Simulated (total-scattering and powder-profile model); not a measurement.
# VClO: the same powder, randomly packed and textured

VClO (space group Pmmn, No. 59), with a = 3.300 Å, b = 3.780 Å and c = 7.910 Å. The lines were simulated for Cu Kα₁ and Kα₂ radiation, once for crystallites that point in all directions alike and once for a sample with a preferred orientation. Lines that stand closer than their width are drawn as one, and each pattern is scaled to its own strongest.

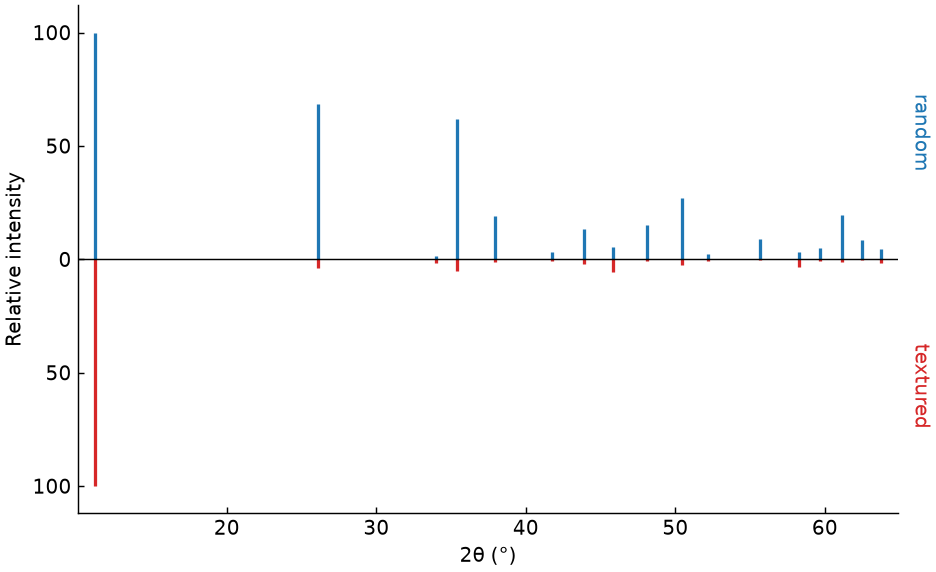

The clearest sign is the peak at 26.1°, (011): 69 % of the strongest in the random powder, 4 % in the textured one. The texture follows the March–Dollase function with parameter 0.5, under 1: crystallites lie mostly with (001) planes parallel to the sample's surface, as plates do, and reflections of planes near to them gain. Positions don't change, so such a pattern still fits the lattice but not the intensities that the structure alone would give.
